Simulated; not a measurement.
Single-point calculation, with input and output: GaBSiNH₇

- system: GaBSiNH₇
- method: RKS rPW86-PBE/def2-SVP

The geometry comes from this level: PBE0-D4/def2-TZVP. Figures and captions count atoms from 1; the log counts them from 0 in places.

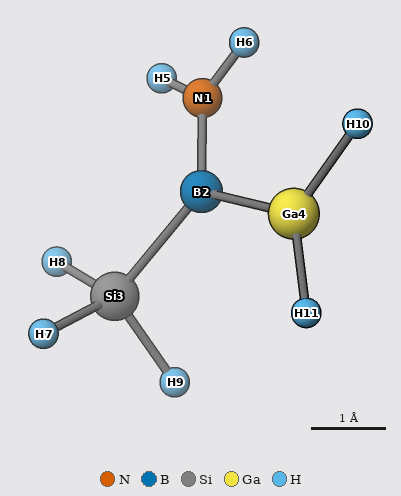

The structure (ball-and-stick view, seen at a tilt; atoms are numbered from 1 in the order of the input). Sticks mark near contacts.

## Input file
```yaml
crystal:
  periodic: [false, false, false]
  atoms:
    - {symbol: N, position_ang: [-0.058094, 1.658494, 0.141126]}
    - {symbol: B, position_ang: [0.077027, 0.281231, 0.027297]}
    - {symbol: Si, position_ang: [-1.566754, -0.870654, -0.144205]}
    - {symbol: Ga, position_ang: [2.054979, -0.468065, 0.049013]}
    - {symbol: H, position_ang: [-0.947836, 2.136073, 0.143376]}
    - {symbol: H, position_ang: [0.724761, 2.288930, 0.230771]}
    - {symbol: H, position_ang: [-1.633679, -1.858453, 0.971841]}
    - {symbol: H, position_ang: [-2.845135, -0.092922, -0.133644]}
    - {symbol: H, position_ang: [-1.529156, -1.654606, -1.412919]}
    - {symbol: H, position_ang: [3.254260, 0.563533, 0.202533]}
    - {symbol: H, position_ang: [2.469626, -1.983561, -0.075198]}
basis:
  gaussian: {orbitals: def2-SVP, nuclear_model: gaussian}
hamiltonian: {xc: {name: rPW86-PBE}}
scf: {lower_state_search: light}
output: {forces: true}
```

Machine: 4 threads of Arm Neoverse V2, 23 GiB of memory available, shared host.

Command:
```bash
dft run in.yaml --threads 4 --pin off --events-out ev --progress --plain --max-ram 10444MiB
```

## Log
```
Functional definition: rPW86-PBE
  name "rPW86-PBE"
  cite "Murray, Lee & Langreth, J. Chem. Theory Comput. 5, 2754 (2009) doi:10.1021/ct900365q"
  cite "Perdew, Burke & Ernzerhof, Phys. Rev. Lett. 77, 3865 (1996) doi:10.1103/PhysRevLett.77.3865"
  parent pbe
  exchange = rpw86_x
  correlation = pbe_c
1283 factors; their error is unknown
mean field evaluation 1: about -62550.8303 eV, gradient 6.8e1 eV
mean field evaluation 2: about -62501.2268 eV, gradient 1.4e2 eV
mean field evaluation 4: about -62559.9146 eV, gradient 1.0e1 eV
mean field evaluation 8: about -62560.1204 eV, gradient 8.8e-2 eV
mean field evaluation 16: about -62560.0463 eV, gradient 4.6e-5 eV
mean field -62560.04625411 eV, -2299.0392951163 hartree, gradient 4.6e-5 eV, S^2 0.000000; 0 other end points of the search recorded, 0 dependent functions left out
the calculation of the forces begins
reference -62560.04637845 eV, -2299.0392996856 hartree; 32, 32 occupied and 81, 81 virtual orbitals, 1283 factors
Total energy: -62560.04637845 eV, -2299.0392996856 hartree
Atom 0 at    -0.058094     1.658494     0.141126 Å, force     0.044317    -0.193940    -0.015284 eV/Å
Atom 1 at     0.077027     0.281231     0.027297 Å, force     0.023111    -0.343735    -0.028750 eV/Å
Atom 2 at    -1.566754    -0.870654    -0.144205 Å, force     0.152733     0.061990     0.012080 eV/Å
Atom 3 at     2.054979    -0.468065     0.049013 Å, force    -0.095206     0.005589    -0.003867 eV/Å
Atom 4 at    -0.947836     2.136073     0.143376 Å, force    -0.542581     0.333792     0.005054 eV/Å
Atom 5 at     0.724761     2.288930     0.230771 Å, force     0.474274     0.426558     0.058193 eV/Å
Atom 6 at    -1.633679    -1.858453     0.971841 Å, force    -0.038111    -0.193964     0.197220 eV/Å
Atom 7 at    -2.845135    -0.092922    -0.133644 Å, force    -0.250367     0.132750     0.000490 eV/Å
Atom 8 at    -1.529156    -1.654606    -1.412919 Å, force    -0.018997    -0.157112    -0.229988 eV/Å
Atom 9 at     3.254260     0.563533     0.202533 Å, force     0.173273     0.119528     0.019248 eV/Å
Atom 10 at     2.469626    -1.983561    -0.075198 Å, force     0.077554    -0.191454    -0.014395 eV/Å
Dipole moment:    -0.116338     0.622867     0.048638 e Å
```

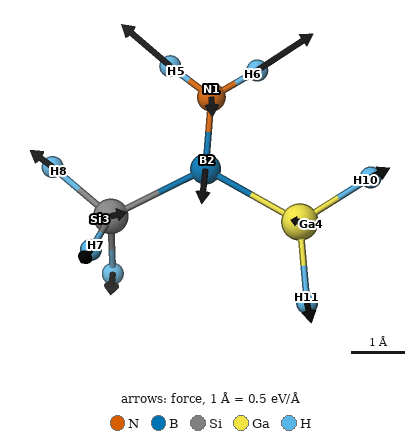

Forces on the atoms as black arrows (ball-and-stick view, seen at a tilt; atoms are numbered from 1 in the order of the input). The largest act on H5, H6 (0.64 eV/Å); B2 (0.35 eV/Å); H7, H8, H9 (0.28 eV/Å); H10, H11 (0.21 eV/Å), among others. The geometry is not a stationary point of this energy.

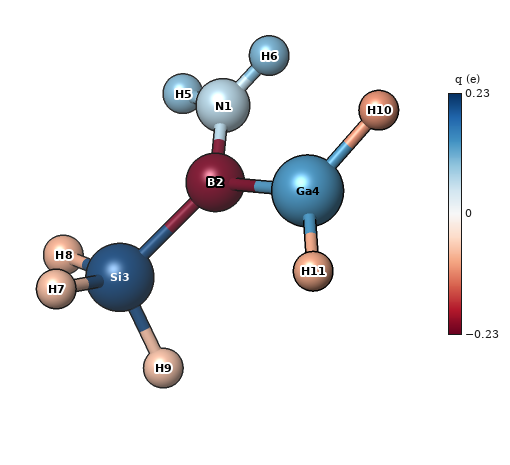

Mulliken charges, as the colour of each atom (ball-and-stick view, seen at a tilt; atoms are numbered from 1 in the order of the input; Mulliken charges depend strongly on the basis). By element: N +0.07, B −0.22, Si +0.22, Ga +0.13 and H −0.10 to +0.11 e.

## Results in brief

| quantity | value |
| --- | --- |
| outcome | converged |
| total energy | −62560.0464 eV |
| SCF solution under orbital rotations | stable |
| largest force (length of the vector) | 0.641 eV/Å |
| dipole moment | 3.05 D |
| wall time | 2.2 s (CPU time 8 s) |
| peak memory | 0.47 GiB |
